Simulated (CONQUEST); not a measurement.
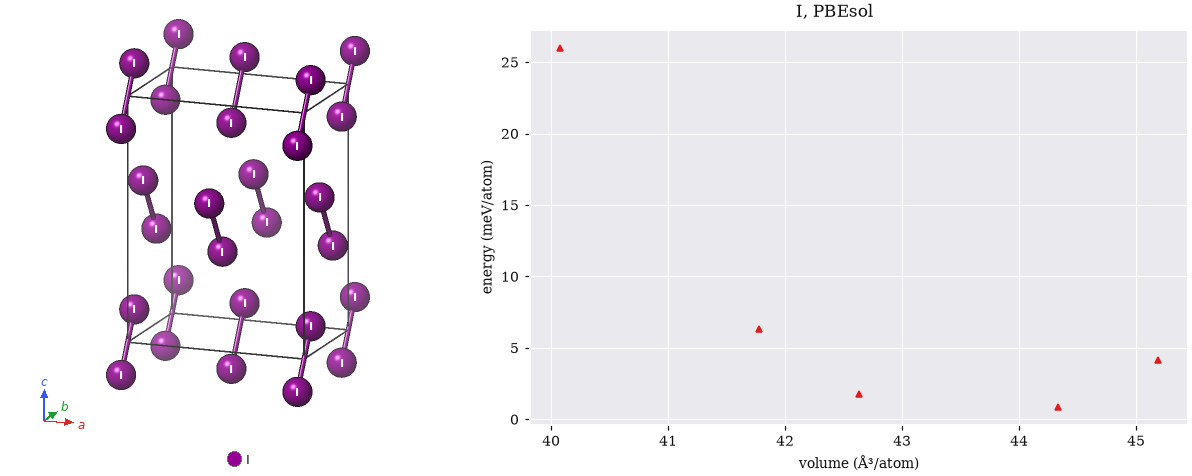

Plotted: energy against volume for I, space group Cmce (No. 64). The conventional cell is drawn beside the plot.

Structure:
```xyz
8
Lattice="4.7900 0.0000 0.0000 0.0000 7.2701 0.0000 0.0000 0.0000 9.7934" Properties=species:S:1:pos:R:3 pbc="T T T"
I     0.7152    3.6350    3.7646
I     3.1102    0.0000    3.7646
I     0.7152    0.0000    1.1321
I     3.1102    3.6350    1.1321
I     1.6799    0.0000    6.0288
I     4.0749    3.6350    6.0288
I     1.6799    3.6350    8.6613
I     4.0749    0.0000    8.6613
```

Computed with CONQUEST 1.3: DFT in numerical atomic orbitals with pseudopotentials, no spin polarisation; energies at scaled volumes of the given cell, shape and fractions fixed, counted from the fit's minimum, third-order Birch-Murnaghan fit. Level: PBEsol.

```tsv
setting	value
k mesh	6×4×3
occupations	Fermi–Dirac
smearing width	0.05 eV
potentials	PseudoDojo NC PBEsol
program settings	basis DZP, grid points 48,72,96
```

The points at volume 40.93 Å³/atom and 43.48 Å³/atom are left out of the plot. What values does the calculation give there?

```tsv
volume (Å³/atom)	energy (meV/atom)
40.93	14.36
43.48	0.06
```

Limits of the calculation: shape and atomic fractions are frozen while scaling, which makes layered, chain and framework solids too stiff.

The PBEsol equation of state behind this needed 10 min (wall time) on one thread of AMD EPYC (Zen 3). The host was shared with other jobs, which can slow a run.
